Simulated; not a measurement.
# ScF3 (Pm-3m): F_i (4-fold void), q = +1

Aim: the structure, spin and electronic states of F_i (4-fold void) in ScF3 (Pm-3m) with charge +1. The model is a cell of 48 host atoms with 1 F put in.

Calculated with an electronic-structure code; plane-wave PAW DFT, PBEsol; relaxation and single points of a defect supercell at fixed charge in a uniform background.

### Step 1. The starting structure

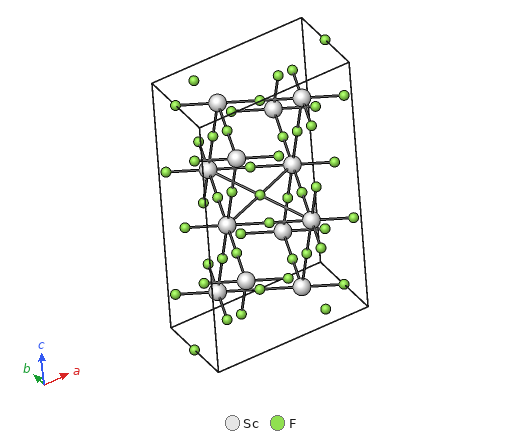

The cell as given, slightly off an axis (scandium white, fluorine green). Bonds to atoms that aren't drawn are left out. Some periodic images of atoms are drawn too.

The cell holds 49 atoms: 12 Sc and 37 F. Cell: a = 8.990 Å, b = 8.990 Å, c = 11.372 Å, α = 71.6°, β = 71.6°, γ = 66.4°. It derives from ScF3 (space group Pm-3m). Nearest the centre at fractional (0.251, 0.749, 0.375): F49 at 0.00 Å, F20 at 2.00 Å, F11 at 2.00 Å, F9 at 2.02 Å, F21 at 2.02 Å, Sc5 at 2.83 Å, Sc3 at 2.84 Å, Sc6 at 2.84 Å. The cell carries charge +1.

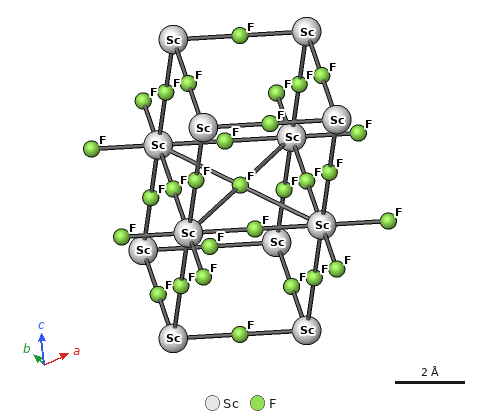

The atoms within 5 Å of the centre.

As a file:

```xyz
49
Lattice="-2.8429 4.9241 6.9636 5.6859 0.0000 6.9636 5.6859 9.8483 0.0000" Properties=species:S:1:pos:R:3 pbc="T T T"
Sc    0.0000    0.0000    0.0000
Sc    2.8429    1.6414    2.3212
Sc    5.6859    3.2828    4.6424
Sc    0.0000    3.2828    4.6424
Sc    2.8429    4.9241    6.9636
Sc    5.6859    6.5655    9.2847
F     1.4215    0.8207    1.1606
F     4.2644    2.4621    3.4818
F     7.1074    4.1034    5.8030
F     1.4215    4.1034    5.8030
F     4.2644    5.7448    8.1241
F     4.2644    2.4621   10.4453
F     0.0000    4.9241    3.4818
F     2.8430    6.5655    5.8030
F     2.8430    3.2828    8.1241
F     0.0000    8.2069    8.1241
F     0.0000    4.9241   10.4453
F     2.8430    6.5655   12.7665
F     1.4215    2.4621    3.4818
F     4.2644    4.1034    5.8030
F     7.1074    5.7448    8.1241
F    -1.4215    4.1034    5.8030
F     1.4215    5.7448    8.1241
F     4.2644    7.3862   10.4453
Sc    2.8429    4.9241    0.0000
Sc    5.6859    6.5655    2.3212
Sc    8.5288    8.2069    4.6424
Sc    2.8429    8.2069    4.6424
Sc    5.6859    9.8483    6.9636
Sc    8.5288   11.4896    9.2847
F     4.2644    5.7448    1.1606
F     7.1074    7.3862    3.4818
F     9.9503    9.0276    5.8030
F     4.2644    9.0276    5.8030
F     7.1074   10.6690    8.1241
F     7.1074    7.3862   10.4453
F     2.8430    9.8483    3.4818
F     5.6859   11.4896    5.8030
F     5.6859    8.2069    8.1241
F     2.8430   13.1310    8.1241
F     2.8430    9.8483   10.4453
F     5.6859   11.4896   12.7665
F     4.2644    7.3862    3.4818
F     7.1074    9.0276    5.8030
F     9.9503   10.6689    8.1241
F     1.4215    9.0276    5.8030
F     4.2644   10.6689    8.1241
F     7.1074   12.3103   10.4453
F     5.6749    4.9241    6.9636
```

The host's dielectric constants go in as inputs: 2.25 for the electrons alone, 8.33 with the ions, computed on the host (DFPT, PBEsol).

The cell's shortest repeat is 9.0 Å.

### Step 2. Relaxation, PBEsol

Each atom starts 0.05 Å or so off its site in a random direction. Forces are taken at the zone centre alone. The cell holds 1 electron fewer than the neutral one, with a uniform background that keeps it neutral on the whole.

A first try with fixed occupations did not converge (100 cycles in all, 20 s). This run has a Fermi–Dirac width of 0.01 eV.

qp1.relax_smeared/input.yaml

```yaml
crystal:
  lattice:
    - [-2.84294526, 4.92412568, 6.96355379]
    - [5.68589051, 5.0e-08, 6.96355382]
    - [2.84294526, 4.92412563, -4.0e-08]
  atoms:
    - { symbol: Sc, position: [0.0, 0.0, 0.0] }
    - { symbol: Sc, position: [0.0, 0.33333333, 0.33333333] }
    - { symbol: Sc, position: [0.0, 0.66666667, 0.66666667] }
    - { symbol: Sc, position: [0.5, 0.16666667, 0.16666667] }
    - { symbol: Sc, position: [0.5, 0.5, 0.5] }
    - { symbol: Sc, position: [0.5, 0.83333333, 0.83333333] }
    - { symbol: F, position: [1.13e-06, 0.16666553, 0.1666678] }
    - { symbol: F, position: [1.13e-06, 0.49999887, 0.50000113] }
    - { symbol: F, position: [1.13e-06, 0.8333322, 0.83333447] }
    - { symbol: F, position: [0.50000113, 0.3333322, 0.33333447] }
    - { symbol: F, position: [0.50000113, 0.66666553, 0.6666678] }
    - { symbol: F, position: [0.50000113, 0.99999887, 1.13e-06] }
    - { symbol: F, position: [0.49999887, 1.13e-06, 0.50000113] }
    - { symbol: F, position: [0.49999887, 0.33333447, 0.83333447] }
    - { symbol: F, position: [0.49999887, 0.6666678, 0.1666678] }
    - { symbol: F, position: [0.99999887, 0.1666678, 0.6666678] }
    - { symbol: F, position: [0.99999887, 0.50000113, 1.13e-06] }
    - { symbol: F, position: [0.99999887, 0.83333447, 0.33333447] }
    - { symbol: F, position: [0.25, 0.25, 0.24999773] }
    - { symbol: F, position: [0.25, 0.58333333, 0.58333107] }
    - { symbol: F, position: [0.25, 0.91666667, 0.9166644] }
    - { symbol: F, position: [0.75, 0.08333333, 0.08333107] }
    - { symbol: F, position: [0.75, 0.41666667, 0.4166644] }
    - { symbol: F, position: [0.75, 0.75, 0.74999773] }
  supercell: [1, 1, 2]
  defects:
    - { interstitial: { symbol: F, position: [0.250965, 0.749035, 0.374517] } }
total_charge: 1
basis:
  ecutwfc: 420
  xc_grid: 2
hamiltonian:
  xc: pbesol
kpoints:
  mp_grid: { grid: [1, 1, 1] }
scf:
  occupations: { method: fermi_dirac, width: 0.01 }
  max_iter: 100
output:
  forces: true
  charged_corrections: { epsilon: 2.25, static_epsilon: 8.33 }
relax:
  f_tol: 0.02
  max_steps: 80
  random_displacement: { amplitude: 0.05, seed: 3556 }
checkpoint:
  write: "../qp1.relax_smeared.run"
  compress: false
  write_wavefunctions: true
  write_every: 100000
```

The run is started by

```
> dft run input.yaml --threads 4 --pin off --max-ram 6594MiB --backend cpu --events-out ev --progress --plain --runs-dir out
```

Numbers of over 12 decimals in the logs are rounded to 6 here.

Output:

```text
[... repeated set-up lines and file paths are left out, and long positions are rounded to six places ...]
Engine: dft, aarch64-unknown-linux-gnu
Pseudopotentials: kind: paw
Pseudopotential: Sc, paw, valence charge 11, recommended cutoff 420 eV (normal), Sc.paw
Pseudopotential: F, paw, valence charge 7, recommended cutoff 420 eV (normal), F.paw
Functional definition: PBEsol
  exchange = pbesol_x
  correlation = pbesol_c
Crystal: 49 atoms, lattice volume = 779.863 Å³
Basis set: ecut = 420 eV, 15171 PW (Γ), exchange–correlation on 128×128×160 points (8 copies of the dense FFT grid, shifted against one another)
Bands: 244, of which v1, the nominal top of the filled ones, is band 195 counted from 1 (194 counted from 0)
Symmetry: 1 space group operations
k-points: 1
Non-local potential: Sc, projectors of the file, l = 0: 3, l = 1: 2, l = 2: 3, l = 3: 1
Non-local potential: F, projectors of the file, l = 0: 2, l = 1: 2, l = 2: 1
PAW form: soft (Blöchl's): semilocal exchange-correlation on the pseudo side does not see the compensation charge
PAW frozen core: Sc, regenerated for the run's functional, and the local potential with it (the file was generated under x = pbe(κ = 0.804, μ = 0.219515), c = pbe(β = 0.066725))
PAW frozen core: F, regenerated for the run's functional, and the local potential with it (the file was generated under x = pbe(κ = 0.804, μ = 0.219515), c = pbe(β = 0.066725))
PAW one-centre angular grid: Sc, 590 points (default); XC on 64 Gauss nodes
PAW one-centre angular grid: F, 110 points (default); XC on 64 Gauss nodes
Initial density: superposition of atomic densities (neutral atoms scaled as one to the charged cell's electrons: chi_scale 0, normalization atom), corrected by the library's trained network
Initial wavefunctions: pseudopotential atomic-orbital guess
Functional: x = pbesol(κ = 0.804, μ = 0.123457), c = pbesol(β = 0.046)
SCF iter   1: F=—  HF=-55039.153771 eV  |F-HF|=—  |Δ(HF+E_count)|=         —  Δρ=3.27e-2  dr2=8.18e0  ethr=1.77e-3  ⟨swp⟩=5.0  Hψ=849  notcnv=0  defer=9
preconditioner: auto → LDOS  [insulator: Δε(μ)=0.041 eV  Ē_g=16.786 eV  σ=0.010 eV  W_gap=0.77  n_scr=198 (ndim 8)  ℏωp=25.4 eV  f_vac=0.289  D(μ)=40.99/eV (n_scr^D=388)  ε∞_Penn≈3.3  β→1.0]
SCF iter   2: F=—  HF=-55039.093374 eV  |F-HF|=—  |Δ(HF+E_count)|=   6.04e-2  Δρ=6.05e-2  dr2=1.20e1  ethr=1.77e-3  ⟨swp⟩=2.0  Hψ=413  notcnv=0  defer=42
SCF iter   3: F=—  HF=-55038.024646 eV  |F-HF|=—  |Δ(HF+E_count)|=    1.07e0  Δρ=4.97e-2  dr2=2.55e1  ethr=1.77e-3  ⟨swp⟩=2.0  Hψ=435  notcnv=0  defer=42
SCF iter   4: F=—  HF=-55038.298615 eV  |F-HF|=—  |Δ(HF+E_count)|=   2.74e-1  Δρ=4.14e-2  dr2=7.12e0  ethr=1.77e-3  ⟨swp⟩=2.0  Hψ=400  notcnv=0  defer=41
SCF iter   5: F=—  HF=-55037.989495 eV  |F-HF|=—  |Δ(HF+E_count)|=   3.09e-1  Δρ=2.64e-2  dr2=4.36e0  ethr=1.77e-3  ⟨swp⟩=2.0  Hψ=282  notcnv=0  defer=41
SCF iter   6: F=—  HF=-55037.727768 eV  |F-HF|=—  |Δ(HF+E_count)|=   2.62e-1  Δρ=3.63e-2  dr2=5.39e0  ethr=1.12e-3  ⟨swp⟩=2.0  Hψ=210  notcnv=0  defer=41
SCF iter   7: F=—  HF=-55037.504123 eV  |F-HF|=—  |Δ(HF+E_count)|=   2.24e-1  Δρ=2.75e-2  dr2=3.73e0  ethr=1.12e-3  ⟨swp⟩=1.0  Hψ=281  notcnv=0  defer=41
SCF iter   8: F=—  HF=-55037.299509 eV  |F-HF|=—  |Δ(HF+E_count)|=   2.05e-1  Δρ=2.69e-2  dr2=2.48e0  ethr=9.55e-4  ⟨swp⟩=2.0  Hψ=282  notcnv=0  defer=41
SCF iter   9: F=—  HF=-55037.460836 eV  |F-HF|=—  |Δ(HF+E_count)|=   1.61e-1  Δρ=4.22e-2  dr2=1.92e1  ethr=6.35e-4  ⟨swp⟩=3.0  Hψ=211  notcnv=0  defer=41  recentre
SCF iter  10: F=—  HF=-55037.247518 eV  |F-HF|=—  |Δ(HF+E_count)|=   2.13e-1  Δρ=2.60e-2  dr2=2.56e0  ethr=6.35e-4  ⟨swp⟩=2.0  Hψ=282  notcnv=0  defer=41
SCF iter  11: F=—  HF=-55037.168765 eV  |F-HF|=—  |Δ(HF+E_count)|=   7.88e-2  Δρ=1.46e-2  dr2=9.51e-1  ethr=6.35e-4  ⟨swp⟩=1.0  Hψ=203  notcnv=0  defer=41
SCF iter  12: F=—  HF=-55037.240315 eV  |F-HF|=—  |Δ(HF+E_count)|=   7.16e-2  Δρ=3.06e-2  dr2=3.98e0  ethr=2.44e-4  ⟨swp⟩=2.0  Hψ=204  notcnv=0  defer=41  recentre
SCF iter  13: F=—  HF=-55037.503300 eV  |F-HF|=—  |Δ(HF+E_count)|=   2.63e-1  Δρ=3.88e-2  dr2=1.82e1  ethr=2.44e-4  ⟨swp⟩=2.0  Hψ=282  notcnv=0  defer=42
SCF iter  14: F=—  HF=-55037.154500 eV  |F-HF|=—  |Δ(HF+E_count)|=   3.49e-1  Δρ=6.22e-3  dr2=3.42e-1  ethr=2.44e-4  ⟨swp⟩=2.0  Hψ=207  notcnv=0  defer=42
SCF iter  15: F=—  HF=-55037.172873 eV  |F-HF|=—  |Δ(HF+E_count)|=   1.84e-2  Δρ=6.96e-3  dr2=3.11e-1  ethr=8.76e-5  ⟨swp⟩=2.0  Hψ=282  notcnv=0  defer=41
SCF iter  16: F=—  HF=-55037.161268 eV  |F-HF|=—  |Δ(HF+E_count)|=   1.16e-2  Δρ=8.04e-3  dr2=3.58e-1  ethr=7.98e-5  ⟨swp⟩=1.0  Hψ=203  notcnv=0  defer=41
SCF iter  17: F=—  HF=-55037.166021 eV  |F-HF|=—  |Δ(HF+E_count)|=   4.75e-3  Δρ=1.54e-2  dr2=9.27e-1  ethr=7.98e-5  ⟨swp⟩=1.0  Hψ=203  notcnv=0  defer=41  recentre
SCF iter  18: F=—  HF=-55037.155218 eV  |F-HF|=—  |Δ(HF+E_count)|=   1.08e-2  Δρ=7.91e-3  dr2=3.06e-1  ethr=7.98e-5  ⟨swp⟩=1.0  Hψ=203  notcnv=0  defer=41
SCF iter  19: F=—  HF=-55037.150613 eV  |F-HF|=—  |Δ(HF+E_count)|=   4.61e-3  Δρ=1.82e-3  dr2=1.48e-2  ethr=7.84e-5  ⟨swp⟩=1.0  Hψ=203  notcnv=0  defer=41
SCF iter  20: F=—  HF=-55037.150474 eV  |F-HF|=—  |Δ(HF+E_count)|=   1.39e-4  Δρ=1.33e-3  dr2=1.39e-2  ethr=3.78e-6  ⟨swp⟩=2.0  Hψ=204  notcnv=0  defer=41
SCF iter  21: F=—  HF=-55037.150756 eV  |F-HF|=—  |Δ(HF+E_count)|=   2.82e-4  Δρ=2.42e-3  dr2=5.77e-2  ethr=3.56e-6  ⟨swp⟩=1.0  Hψ=203  notcnv=0  defer=41  recentre
SCF iter  22: F=—  HF=-55037.149972 eV  |F-HF|=—  |Δ(HF+E_count)|=   7.84e-4  Δρ=6.36e-4  dr2=4.41e-3  ethr=3.56e-6  ⟨swp⟩=1.0  Hψ=203  notcnv=0  defer=41
SCF iter  23: F=—  HF=-55037.150236 eV  |F-HF|=—  |Δ(HF+E_count)|=   2.64e-4  Δρ=4.80e-4  dr2=2.48e-3  ethr=1.13e-6  ⟨swp⟩=1.0  Hψ=281  notcnv=0  defer=41
SCF iter  24: F=—  HF=-55037.150199 eV  |F-HF|=—  |Δ(HF+E_count)|=   3.65e-5  Δρ=3.18e-4  dr2=9.47e-4  ethr=6.35e-7  ⟨swp⟩=1.0  Hψ=202  notcnv=0  defer=41
SCF iter  25: F=—  HF=-55037.150185 eV  |F-HF|=—  |Δ(HF+E_count)|=   1.48e-5  Δρ=1.03e-4  dr2=8.26e-5  ethr=2.43e-7  ⟨swp⟩=1.0  Hψ=202  notcnv=0  defer=41
SCF iter  26: F=—  HF=-55037.150183 eV  |F-HF|=—  |Δ(HF+E_count)|=   1.29e-6  Δρ=6.23e-5  dr2=2.08e-5  ethr=2.12e-8  ⟨swp⟩=1.0  Hψ=202  notcnv=0  defer=41
SCF iter  27: F=—  HF=-55037.150184 eV  |F-HF|=—  |Δ(HF+E_count)|=   1.06e-6  Δρ=2.05e-4  dr2=1.63e-4  ethr=5.33e-9  ⟨swp⟩=1.0  Hψ=202  notcnv=0  defer=41  recentre
SCF iter  28: F=—  HF=-55037.150183 eV  |F-HF|=—  |Δ(HF+E_count)|=   1.09e-6  Δρ=5.65e-5  dr2=1.54e-5  ethr=5.33e-9  ⟨swp⟩=1.0  Hψ=202  notcnv=0  defer=41
SCF iter  29: F=-55037.150182 eV  HF=-55037.150183 eV  |F-HF|=1.44e-6  |Δ(HF+E_count)|=   7.29e-8  Δρ=1.48e-5  dr2=1.64e-6  ethr=2.56e-9  ⟨swp⟩=3.0  Hψ=550  notcnv=0
SCF 1 converged in 29 iterations: F = -55037.150182 eV  dr2 = 1.64e-6
  greatest PAW one-centre occupation: 0.998 electrons in one spin orbital (limit 2), on the Sc atom at site 5 (counted from 0), in its partial waves of l = 0
relax step   1: F+E_penalty+E_count = -55037.15018175 eV  Δ(F+E_penalty+E_count) = +0.000e0 eV  max|allowed force component| = 1.484e0 eV/Å  Δτ_max = 0.0000 Å  (29 SCF iters, dr2 threshold 1.00e-5 eV, accepted)
[... the SCF cycles and remarks between the steps are left out from here to the last step ...]
relax step   2: F+E_penalty+E_count = -55037.83932149 eV  Δ(F+E_penalty+E_count) = -6.891e-1 eV  max|allowed force component| = 8.900e-1 eV/Å  Δτ_max = 0.0977 Å  (14 SCF iters, dr2 threshold 1.00e-4 eV, accepted)
relax step   3: F+E_penalty+E_count = -55038.20441197 eV  Δ(F+E_penalty+E_count) = -3.651e-1 eV  max|allowed force component| = 3.225e-1 eV/Å  Δτ_max = 0.2000 Å  (19 SCF iters, dr2 threshold 4.95e-5 eV, accepted)
relax step   4: F+E_penalty+E_count = -55038.30775014 eV  Δ(F+E_penalty+E_count) = -1.033e-1 eV  max|allowed force component| = 5.908e-1 eV/Å  Δτ_max = 0.0950 Å  (15 SCF iters, dr2 threshold 1.37e-5 eV, accepted)
relax step   5: F+E_penalty+E_count = -55038.64110948 eV  Δ(F+E_penalty+E_count) = -3.334e-1 eV  max|allowed force component| = 8.255e-1 eV/Å  Δτ_max = 0.1943 Å  (9 SCF iters, dr2 threshold 4.58e-5 eV, accepted)
relax step   6: F+E_penalty+E_count = -55038.64895762 eV  Δ(F+E_penalty+E_count) = -7.848e-3 eV  max|allowed force component| = 1.244e0 eV/Å  Δτ_max = 0.1934 Å  (7 SCF iters, dr2 threshold 1.00e-4 eV, accepted)
relax step   7: F+E_penalty+E_count = -55038.86994612 eV  Δ(F+E_penalty+E_count) = -2.210e-1 eV  max|allowed force component| = 3.448e-1 eV/Å  Δτ_max = 0.1428 Å  (7 SCF iters, dr2 threshold 1.00e-4 eV, accepted)
relax step   8: F+E_penalty+E_count = -55038.82262605 eV  Δ(F+E_penalty+E_count) = +4.732e-2 eV  max|allowed force component| = 5.910e-1 eV/Å  Δτ_max = 0.1295 Å  (8 SCF iters, dr2 threshold 9.13e-6 eV, rejected (line search))
relax step   9: F+E_penalty+E_count = -55038.90307161 eV  Δ(F+E_penalty+E_count) = -3.313e-2 eV  max|allowed force component| = 9.567e-2 eV/Å  Δτ_max = 0.0647 Å  (10 SCF iters, accepted)
relax step  10: F+E_penalty+E_count = -55038.90711611 eV  Δ(F+E_penalty+E_count) = -4.044e-3 eV  max|allowed force component| = 3.825e-2 eV/Å  Δτ_max = 0.0463 Å  (8 SCF iters, dr2 threshold 7.03e-7 eV, accepted)
SCF iter   1: F=—  HF=-55038.908665 eV  |F-HF|=—  |Δ(HF+E_count)|=         —  Δρ=3.90e-3  dr2=1.92e-2  ethr=7.65e-5  ⟨swp⟩=6.0  Hψ=593  notcnv=0  defer=19
SCF iter   2: F=—  HF=-55038.907477 eV  |F-HF|=—  |Δ(HF+E_count)|=   1.19e-3  Δρ=2.12e-3  dr2=8.58e-3  ethr=4.92e-6  ⟨swp⟩=3.0  Hψ=434  notcnv=0  defer=44
SCF iter   3: F=—  HF=-55038.908847 eV  |F-HF|=—  |Δ(HF+E_count)|=   1.37e-3  Δρ=1.67e-3  dr2=1.56e-2  ethr=2.20e-6  ⟨swp⟩=2.0  Hψ=349  notcnv=0  defer=44
SCF iter   4: F=—  HF=-55038.907091 eV  |F-HF|=—  |Δ(HF+E_count)|=   1.76e-3  Δρ=2.21e-4  dr2=1.06e-4  ethr=2.20e-6  ⟨swp⟩=2.0  Hψ=348  notcnv=0  defer=44
SCF iter   5: F=—  HF=-55038.907091 eV  |F-HF|=—  |Δ(HF+E_count)|=   6.79e-7  Δρ=4.13e-5  dr2=9.52e-6  ethr=2.71e-8  ⟨swp⟩=2.0  Hψ=311  notcnv=0  defer=44
SCF iter   6: F=—  HF=-55038.908368 eV  |F-HF|=—  |Δ(HF+E_count)|=   1.28e-3  Δρ=2.36e-5  dr2=3.00e-6  ethr=2.44e-9  ⟨swp⟩=2.0  Hψ=395  notcnv=0  defer=44
SCF iter   7: F=—  HF=-55038.908369 eV  |F-HF|=—  |Δ(HF+E_count)|=   1.79e-7  Δρ=9.44e-6  dr2=6.17e-7  ethr=7.69e-10  ⟨swp⟩=2.0  Hψ=342  notcnv=0  defer=44
SCF iter   8: F=—  HF=-55038.908369 eV  |F-HF|=—  |Δ(HF+E_count)|=   1.95e-7  Δρ=4.73e-6  dr2=1.55e-7  ethr=1.58e-10  ⟨swp⟩=2.0  Hψ=347  notcnv=0  defer=44
SCF iter   9: F=-55038.908369 eV  HF=-55038.908369 eV  |F-HF|=1.01e-8  |Δ(HF+E_count)|=   4.43e-8  Δρ=1.08e-6  dr2=1.13e-8  ethr=2.56e-11  ⟨swp⟩=3.0  Hψ=626  notcnv=0
SCF 11 converged in 9 iterations: F = -55038.908369 eV  dr2 = 1.13e-8
relax step  11: F+E_penalty+E_count = -55038.90836890 eV  Δ(F+E_penalty+E_count) = -1.253e-3 eV  max|allowed force component| = 1.982e-2 eV/Å  Δτ_max = 0.0238 Å  (9 SCF iters, accepted)
NSCF: frozen V_eff on 1 k-points
the band table was solved once a step of the walk had ended and its energy, with any forces and stress, was formed, with the checks that follow a solve (906 applications of the Hamiltonian). They found nothing against the state; [...]
SCF converged after 9 iterations
Free energy (F): -55038.908369 eV
Harris-Foulkes:  -55038.908369 eV  (|F-HF|=1.01e-8)
Internal energy: -55038.908369 eV  (E = F + TS)
E sigma→0 (E₀):  -55038.908369 eV
Fermi energy:    0.414940 eV
--- Per-component energies (eV) ---
  E_band       = -4737.324513
  E_kinetic    = 10750.727787
  E_local      = -40885.930097  (includes V_loc(G=0)·N_el)
  E_nonlocal   = 3661.896236
  E_hartree    = 15406.612763
  E_xc         = -4149.143913
  E_vxc        = -5293.403312  (∫ρ·V_xc dr)
  E_paw        = -18323.297484  (= ΣΔE_a)
  E_vpaw       = -3783.916582  (= ΣTr[D̂ρ^β])
  E_aug_tail   = 0.075960  (compensation charges beyond the density's cutoff)
  E_ewald      = -21502.968298
  E_core_change = 3.118678  (= ΣΔE_core)
  E_smearing   = -0.000000  (= −TS)
  E_closure    = 0.000000  (closes the sum)
  E_deformation_potential = 10.665996  (in the stress; not in F)
  Σ components = -55038.908369   (vs F -55038.908369, Δ=0.00e0)
--- Forces (eV/Å), atoms counted from 1 ---
  atom   1  Sc     0.00048055     0.00099955    -0.00519840
  atom   2  Sc     0.00126913    -0.00307732     0.00682293
  atom   3  Sc    -0.00680948     0.00241857     0.01050153
  [... 1 atom left out ...]
  atom   5  Sc     0.00083114    -0.00260219     0.00276688
  atom   6  Sc    -0.00253675     0.01425222     0.01573464
  [... 2 atoms left out ...]
  atom   9  F      0.00846677     0.00554667     0.00776892
  [... 1 atom left out ...]
  atom  11  F     -0.00695002    -0.00065563    -0.00302423
  [... 3 atoms left out ...]
  atom  15  F     -0.00108947     0.00375712    -0.00201185
  [... 4 atoms left out ...]
  atom  20  F     -0.00052384    -0.01146562    -0.01981803
  atom  21  F     -0.01143327    -0.00541745    -0.00571733
  [... 3 atoms left out ...]
  atom  25  Sc    -0.00074611    -0.00693718    -0.01166321
  [... 23 atoms left out ...]
  atom  49  F      0.01096679     0.00634371     0.01078704
  max |Σ_I F_I| component: 3.64e-5 eV/Å
--- Charged-cell corrections in eV (Makov–Payne, q = +1.000 e, ε = 8.330) ---
  F (periodic)     = -55038.908369  (uncorrected; the corrections below are reported, never added to it)
  E_corr1          = +0.264911  (monopole, q²α_M/2εL)
  F Makov-Payne    = -55038.643458  (F + E_corr1; no measured alignment; for a localised charge, not one spread in a band: unchecked)
  no potential alignment in this run, which stands beside a crystal: run the host's input off dft write-host-input, and read the two finished runs by dft place-levels (neither reads a slab, a wire or a sheet, whose cell leaves a vacuum)
--- Band table (eV) ---
  k-point 0: bands = ["-46.2480", "-46.2440", "-46.1218", "-46.1174", [... 236 left out ...] "8.5915", "8.6596", "8.7016", "8.7972"]
--- Relaxed structure (11 steps of the walk, 10 accepted, 0 SCFs on fresh bases) ---
  F+E_penalty+E_count = -55038.90836890 eV   max|allowed force component| = 1.982e-2 eV/Å
  atoms:
    - { symbol: Sc, position: [0.007090, 0.000332, 0.000896] }
    - { symbol: Sc, position: [0.020741, 0.328500, 0.165628] }
    - { symbol: Sc, position: [-0.012233, 0.675494, 0.338562] }
    [... 1 atom left out ...]
    - { symbol: Sc, position: [0.533254, 0.486302, 0.244619] }
    - { symbol: Sc, position: [0.505574, 0.827654, 0.414287] }
    [... 2 atoms left out ...]
    - { symbol: F, position: [-0.057416, 0.857345, 0.427528] }
    [... 1 atom left out ...]
    - { symbol: F, position: [0.551676, 0.645704, 0.325324] }
    [... 3 atoms left out ...]
    - { symbol: F, position: [0.506259, 0.662065, 0.085418] }
    [... 4 atoms left out ...]
    - { symbol: F, position: [0.258739, 0.599397, 0.295683] }
    - { symbol: F, position: [0.240391, 0.880768, 0.444465] }
    [... 3 atoms left out ...]
    - { symbol: Sc, position: [-0.028948, 0.012636, 0.506272] }
    [... 23 atoms left out ...]
    - { symbol: F, position: [0.247980, 0.739128, 0.369462] }
```

Elapsed: 50 s, on 4 threads of Arm Neoverse V2, shared host; peak memory 0.94 GiB; 3.1 min of CPU time.

(Part 1 of 2 ends here.)

[Logs are printed without paths, hosts, clocks, repeated set-up lines and the standing remarks that a program may print on its own settings, such as how far it seeks lower states.]

[Hosts, paths, dates, database ids (printed as entryN), source tags and the programs' standing remarks are cut or masked in the printed files.]

[A defect's name tells the site on which it was built; relaxed atoms can leave that site.]

[For some hosts the program warned that the k-mesh of the response run may be too coarse for force constants and the static dielectric constant; such warnings are not shown here.]
